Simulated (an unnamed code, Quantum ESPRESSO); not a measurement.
# CsH (Pm-3m): potentials for phonons

Wanted: the same phonon run on CsH (Pm-3m) at several levels.

Program: Quantum ESPRESSO 7.5. Level of theory: DFT LDA, scalar-relativistic, plane waves, PseudoDojo norm-conserving pseudopotentials. Results are calculated unless marked as measured.

**1. Starting point**

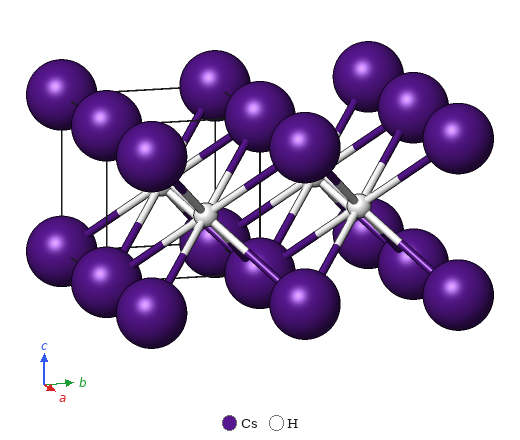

Start, viewed slightly off an axis; caesium purple, hydrogen white. 2×2×1 cells are drawn. Some periodic images of atoms are drawn too.

**2. A first look**

A cheap run with smearing and empty bands tells whether the crystal has a gap, which decides between fixed occupations and smearing later on.

probe.in

```
 &control
    calculation='scf',
    prefix='x',
    outdir='./tmp',
    pseudo_dir='./pseudo',
    tprnfor=.true.,
    tstress=.true.,
    verbosity='high',
 /
 &system
    ibrav=0,
    nat=2,
    ntyp=2,
    ecutwfc=74.0,
    occupations='smearing',
    smearing='gaussian',
    degauss=0.01,
 /
 &electrons
    conv_thr=1.0d-07,
    mixing_beta=0.7,
    electron_maxstep=100,
 /
ATOMIC_SPECIES
 Cs    132.9055  Cs.upf
 H       1.0080  H.upf
CELL_PARAMETERS angstrom
     3.818408540    0.000000000    0.000000000
     0.000000000    3.818408540    0.000000000
     0.000000000    0.000000000    3.818408540
ATOMIC_POSITIONS crystal
 Cs     0.000000000   0.000000000   0.000000000
 H      0.500000000   0.500000000   0.500000000
K_POINTS automatic
 6 6 6 0 0 0
```

Run with:

```sh
$ OMP_NUM_THREADS=1 mpirun -n 2 pw.x -nk 2 -in probe.in > probe.out
```

The program printed:

```text
[banners, grids, parts of the stress and lines that vanish by symmetry left out]
Program PWSCF v.7.5
     Message from routine setup:
     using ibrav=0 with symmetry is DISCOURAGED, use correct ibrav instead
[...]
kinetic-energy cutoff     =      74.0000  Ry
     charge density cutoff     =     296.0000  Ry
     scf convergence threshold =      1.0E-07
[...]
Exchange-correlation= SLA  PW   NOGX NOGC
                           (   1   4   0   0   0   0   0)
[...]
48 Sym. Ops., with inversion, found
[...]
(     0          1          0      )
                  (     0          0          1      )
[...]
(  0.0000000  1.0000000  0.0000000 )
                  (  0.0000000  0.0000000  1.0000000 )
[...]
(     0         -1          0      )
                  (     0          0          1      )
[...]
(     0          0          1      )
                  (     1          0          0      )
[...]
( -1.0000000  0.0000000  0.0000000 )
                  (  0.0000000  1.0000000  0.0000000 )
[...]
number of k points=    20  Gaussian smearing, width (Ry)=  0.0100
[...]
c_bands:  1 eigenvalues not converged
[...]
End of self-consistent calculation
[...]
the Fermi energy is     5.2995 ev
!    total energy              =     -48.05510833 Ry
[...]
convergence has been achieved in   6 iterations
[...]
atom    1 type  1   force =     0.00000000    0.00000000    0.00000000
     atom    2 type  2   force =     0.00000000    0.00000000    0.00000000
[...]
Total force =     0.000000     Total SCF correction =     0.000000
[...]
total   stress  (Ry/bohr**3)                   (kbar)     P=      -19.53
[...]
XML data file, charge density, pseudopotentials, collected wavefunctions

   JOB DONE.
```

Run time: 5 s. Hardware: 2 MPI ranks of AMD EPYC 9R45, shared host; 8 s of CPU time.

This step gave:

```
volume per atom   : 27.84 Å³
pressure          : -1.953 GPa
gap on the k-mesh : 2.298 eV
```

A gap of 2.3 eV opens on this mesh, so the crystal is taken as an insulator; the start stands at -2.0 GPa.

**3. Relaxing the cell and atoms**

The harmonic expansion starts where the forces on the atoms vanish, and stress shifts the frequencies, so cell and atoms are relaxed with tight thresholds.

relax.in

```
 &control
    calculation='vc-relax',
    prefix='x',
    outdir='./tmp',
    pseudo_dir='./pseudo',
    tprnfor=.true.,
    tstress=.true.,
    forc_conv_thr=2.0d-05,
    etot_conv_thr=1.0d-07,
    nstep=40,
 /
 &system
    ibrav=0,
    nat=2,
    ntyp=2,
    ecutwfc=74.0,
    occupations='fixed',
    nbnd=7,
 /
 &electrons
    conv_thr=1.0d-11,
    mixing_beta=0.7,
    electron_maxstep=100,
 /
 &ions
 /
 &cell
    press_conv_thr=0.1,
 /
ATOMIC_SPECIES
 Cs    132.9055  Cs.upf
 H       1.0080  H.upf
CELL_PARAMETERS angstrom
     3.818408540    0.000000000    0.000000000
     0.000000000    3.818408540    0.000000000
     0.000000000    0.000000000    3.818408540
ATOMIC_POSITIONS crystal
 Cs     0.000000000   0.000000000   0.000000000
 H      0.500000000   0.500000000   0.500000000
K_POINTS automatic
 6 6 6 0 0 0
```

Run with:

```sh
$ OMP_NUM_THREADS=1 mpirun -n 2 pw.x -nk 2 -in relax.in > relax.out
```

The program printed:

```text
[banners, grids, parts of the stress and lines that vanish by symmetry left out]
[banner, memory and clock lines left out]
Program PWSCF v.7.5

[...]
kinetic-energy cutoff     =      74.0000  Ry
     charge density cutoff     =     296.0000  Ry
     scf convergence threshold =      1.0E-11
[...]
energy convergence thresh.=      1.0E-07
     force convergence thresh. =      2.0E-05
     press convergence thresh. =      1.0E-01
     Exchange-correlation= SLA  PW   NOGX NOGC
                           (   1   4   0   0   0   0   0)
[...]
48 Sym. Ops., with inversion, found
[...]
number of k points=    20
[...]
End of self-consistent calculation
[...]
highest occupied, lowest unoccupied level (ev):     4.2486    6.5462
!    total energy              =     -48.05510835 Ry
[...]
convergence has been achieved in  11 iterations
[...]
atom    1 type  1   force =     0.00000000    0.00000000    0.00000000
     atom    2 type  2   force =     0.00000000    0.00000000    0.00000000
     Total force =     0.000000     Total SCF correction =     0.000000
[...]
total   stress  (Ry/bohr**3)                   (kbar)     P=      -19.61
[...]
number of bfgs steps    =   0
[...]
CELL_PARAMETERS (angstrom)
[...]
ATOMIC_POSITIONS (crystal)
Cs               0.0000000000        0.0000000000        0.0000000000
H                0.5000000000        0.5000000000        0.5000000000
[...]
New effective cutoffs (rho, wfc):  297.69   74.49
[...]
End of self-consistent calculation
[...]
highest occupied, lowest unoccupied level (ev):     4.3215    6.6421
!    total energy              =     -48.05559583 Ry
[...]
convergence has been achieved in   5 iterations
[...]
atom    1 type  1   force =     0.00000000    0.00000000    0.00000000
     atom    2 type  2   force =     0.00000000    0.00000000    0.00000000
     Total force =     0.000000     Total SCF correction =     0.000000
[...]
total   stress  (Ry/bohr**3)                   (kbar)     P=      -18.70
[...]
number of bfgs steps    =   1
[...]
WARNING: bfgs curvature condition failed, Theta= 0.845
[...]
CELL_PARAMETERS (angstrom)
[...]
ATOMIC_POSITIONS (crystal)
Cs               0.0000000000        0.0000000000        0.0000000000
H                0.5000000000        0.5000000000        0.5000000000
[...]
New effective cutoffs (rho, wfc):  300.70   75.24
[...]
End of self-consistent calculation
[...]
highest occupied, lowest unoccupied level (ev):     4.4325    6.7887
!    total energy              =     -48.05627611 Ry
[...]
convergence has been achieved in   6 iterations
[...]
atom    1 type  1   force =     0.00000000    0.00000000    0.00000000
     atom    2 type  2   force =     0.00000000    0.00000000    0.00000000
     Total force =     0.000000     Total SCF correction =     0.000000
[...]
total   stress  (Ry/bohr**3)                   (kbar)     P=      -17.22
[...]
number of bfgs steps    =   2
[...]
CELL_PARAMETERS (angstrom)
[...]
ATOMIC_POSITIONS (crystal)
[...]
New effective cutoffs (rho, wfc):  305.30   76.39
[...]
End of self-consistent calculation
[...]
atom    2 type  2   force =     0.00000000    0.00000000    0.00000000
     Total force =     0.000000     Total SCF correction =     0.000000
[...]
total   stress  (Ry/bohr**3)                   (kbar)     P=       -2.13
[...]
number of bfgs steps    =   5
[...]
New effective cutoffs (rho, wfc):  326.35   81.66
[...]
highest occupied, lowest unoccupied level (ev):     5.3932    7.8128
!    total energy              =     -48.05902524 Ry
[...]
convergence has been achieved in   6 iterations
[...]
atom    1 type  1   force =     0.00000000    0.00000000    0.00000000
     atom    2 type  2   force =     0.00000000    0.00000000    0.00000000
     Total force =     0.000000     Total SCF correction =     0.000000
[...]
total   stress  (Ry/bohr**3)                   (kbar)     P=        0.28
[...]
number of bfgs steps    =   6
[...]
New effective cutoffs (rho, wfc):  326.02   81.57
[...]
highest occupied, lowest unoccupied level (ev):     5.3807    7.8010
!    total energy              =     -48.05902570 Ry
[...]
convergence has been achieved in   5 iterations
[...]
atom    1 type  1   force =     0.00000000    0.00000000    0.00000000
     atom    2 type  2   force =     0.00000000    0.00000000    0.00000000
     Total force =     0.000000     Total SCF correction =     0.000000
[...]
total   stress  (Ry/bohr**3)                   (kbar)     P=       -0.01
[...]
number of bfgs steps    =   7
[...]
small trust_radius: resetting bfgs history
[...]
CELL_PARAMETERS (angstrom)
[...]
ATOMIC_POSITIONS (crystal)
[...]
New effective cutoffs (rho, wfc):  326.02   81.58
[...]
End of self-consistent calculation
[...]
highest occupied, lowest unoccupied level (ev):     5.3807    7.8010
!    total energy              =     -48.05902570 Ry
[...]
convergence has been achieved in   1 iterations
[...]
atom    1 type  1   force =     0.00000000    0.00000000    0.00000000
     atom    2 type  2   force =     0.00000000    0.00000000    0.00000000
     Total force =     0.000000     Total SCF correction =     0.000000
[...]
total   stress  (Ry/bohr**3)                   (kbar)     P=       -0.01
[...]
bfgs converged in   9 scf cycles and   8 bfgs steps
[...]
End of BFGS Geometry Optimization
     Final enthalpy           =     -48.0590257004 Ry
     File ./tmp/x.bfgs deleted, as requested
[...]
CELL_PARAMETERS (angstrom)
[...]
ATOMIC_POSITIONS (crystal)
Cs               0.0000000000        0.0000000000        0.0000000000
H                0.5000000000        0.5000000000        0.5000000000
[...]
Final scf calculation at the relaxed structure.
[...]
kinetic-energy cutoff     =      74.0000  Ry
     charge density cutoff     =     296.0000  Ry
     scf convergence threshold =      1.0E-13
[...]
press convergence thresh. =      1.0E-01
     Exchange-correlation= SLA  PW   NOGX NOGC
                           (   1   4   0   0   0   0   0)
[...]
48 Sym. Ops., with inversion, found
[...]
number of k points=    20
[...]
c_bands:  1 eigenvalues not converged
     c_bands:  1 eigenvalues not converged
     c_bands:  1 eigenvalues not converged
     c_bands:  1 eigenvalues not converged
     c_bands:  1 eigenvalues not converged
     c_bands:  1 eigenvalues not converged
[...]
End of self-consistent calculation
[...]
highest occupied, lowest unoccupied level (ev):     5.3807    7.8010
!    total energy              =     -48.05901598 Ry
[...]
convergence has been achieved in  12 iterations
[...]
atom    1 type  1   force =     0.00000000    0.00000000    0.00000000
     atom    2 type  2   force =     0.00000000    0.00000000    0.00000000
     Total force =     0.000000     Total SCF correction =     0.000000
[...]
total   stress  (Ry/bohr**3)                   (kbar)     P=       -0.06
[...]
XML data file, charge density, pseudopotentials, collected wavefunctions
```

Elapsed: 30 s, on 2 MPI ranks; 53 s of CPU time.

Step by step:

| step | energy less that of the first step (eV) | largest force (eV/Å) | pressure (GPa) | volume (Å³) |
| --- | --- | --- | --- | --- |
| 1 | 0.0000 | 0.0000 | -1.96 | 55.67 |
| 2 | -0.0066 | 0.0000 | -1.87 | 55.12 |
| 3 | -0.0159 | 0.0000 | -1.72 | 54.29 |
| 4 | -0.0281 | 0.0000 | -1.48 | 53.07 |
| 5 | -0.0423 | 0.0000 | -1.04 | 51.27 |
| 6 | -0.0529 | 0.0000 | -0.21 | 48.65 |
| 7 | -0.0533 | 0.0000 | 0.03 | 48.02 |
| 8 | -0.0533 | 0.0000 | 0.00 | 48.09 |
| 9 | -0.0533 | 0.0000 | 0.00 | 48.09 |
| 10 | -0.0532 | 0.0000 | -0.01 | 48.09 |

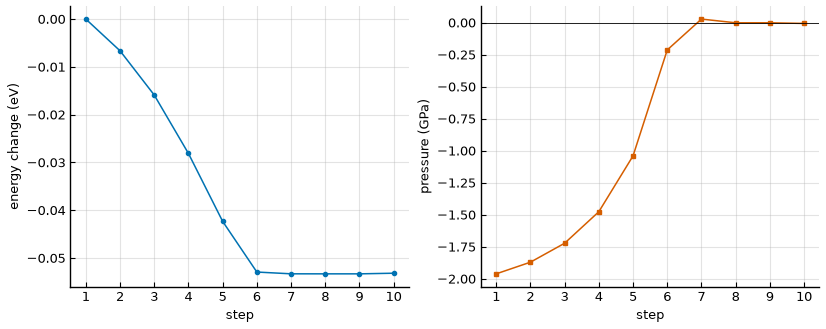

Energy and pressure along the relaxation.

| conventional cell, symmetrised | before | after | change |
| --- | --- | --- | --- |
| a (Å) | 3.818 | 3.637 | -4.8 % |
| b (Å) | 3.818 | 3.637 | -4.8 % |
| c (Å) | 3.818 | 3.637 | -4.8 % |
| volume (Å³/atom) | 27.84 | 24.05 | -13.6 % |

Final coordinates:

```cif
data_structure
_symmetry_space_group_name_H-M 'P 1'
_symmetry_Int_Tables_number 1
_cell_length_a 3.6366
_cell_length_b 3.6366
_cell_length_c 3.6366
_cell_angle_alpha 90.000
_cell_angle_beta 90.000
_cell_angle_gamma 90.000
_cell_volume 48.09
loop_
_atom_site_label
_atom_site_type_symbol
_atom_site_fract_x
_atom_site_fract_y
_atom_site_fract_z
_atom_site_occupancy
Cs1 Cs 0.00000 0.00000 0.00000 1
H2 H 0.50000 0.50000 0.50000 1
```

The last row of the table of steps is pw.x's closing run on a basis chosen anew for the final cell, so its energy can jump.

This step gave:

* volume per atom: 24.05 Å³
* pressure: -0.006000 GPa
* gap on the k-mesh: 2.420 eV

The volume changes by -13.6 % from the cell with which this run began.

**4. Ground state**

Perturbation theory inherits every error of the wavefunctions, so the threshold is set near the limit of the arithmetic. With a gap, occupations are fixed, which also allows the response to an electric field.

scf.in

```
 &control
    calculation='scf',
    prefix='x',
    outdir='./tmp',
    pseudo_dir='./pseudo',
    tprnfor=.true.,
    tstress=.true.,
 /
 &system
    ibrav=0,
    nat=2,
    ntyp=2,
    ecutwfc=74.0,
    occupations='fixed',
    nbnd=7,
 /
 &electrons
    conv_thr=1.0d-12,
    mixing_beta=0.7,
    electron_maxstep=100,
 /
ATOMIC_SPECIES
 Cs    132.9055  Cs.upf
 H       1.0080  H.upf
CELL_PARAMETERS angstrom
     3.636554869    0.000000000    0.000000000
     0.000000000    3.636554869    0.000000000
     0.000000000    0.000000000    3.636554869
ATOMIC_POSITIONS crystal
 Cs     0.000000000   0.000000000   0.000000000
 H      0.500000000   0.500000000   0.500000000
K_POINTS automatic
 6 6 6 0 0 0
```

Run with:

```sh
$ OMP_NUM_THREADS=1 mpirun -n 2 pw.x -nk 2 -in scf.in > scf.out
```

The program printed:

```text
[banners, grids, parts of the stress and lines that vanish by symmetry left out]
[banner, memory and clock lines left out]
Program PWSCF v.7.5

[...]
kinetic-energy cutoff     =      74.0000  Ry
     charge density cutoff     =     296.0000  Ry
     scf convergence threshold =      1.0E-12
[...]
Exchange-correlation= SLA  PW   NOGX NOGC
                           (   1   4   0   0   0   0   0)
[...]
48 Sym. Ops., with inversion, found
[...]
number of k points=    20
[...]
c_bands:  1 eigenvalues not converged
[...]
End of self-consistent calculation
[...]
highest occupied, lowest unoccupied level (ev):     5.3807    7.8010
!    total energy              =     -48.05901598 Ry
[...]
convergence has been achieved in  11 iterations
[...]
atom    1 type  1   force =     0.00000000    0.00000000    0.00000000
     atom    2 type  2   force =     0.00000000    0.00000000    0.00000000
     Total force =     0.000000     Total SCF correction =     0.000000
[...]
total   stress  (Ry/bohr**3)                   (kbar)     P=       -0.06
[...]
XML data file, charge density, pseudopotentials, collected wavefunctions
```

It took 5.3 s on 2 MPI ranks.

The cell stands at -0.0060 GPa, close enough for phonons.

(Continued in part 2 of 3.)

[Host names and launcher messages were left out of these logs when they were recorded.]

[Logs are printed without paths, hosts, clocks, repeated set-up lines and the standing remarks that a program may print on its own settings, such as how far it seeks lower states.]

[Hosts, paths, dates, database ids (printed as entryN), source tags and the programs' standing remarks are cut or masked in the printed files.]
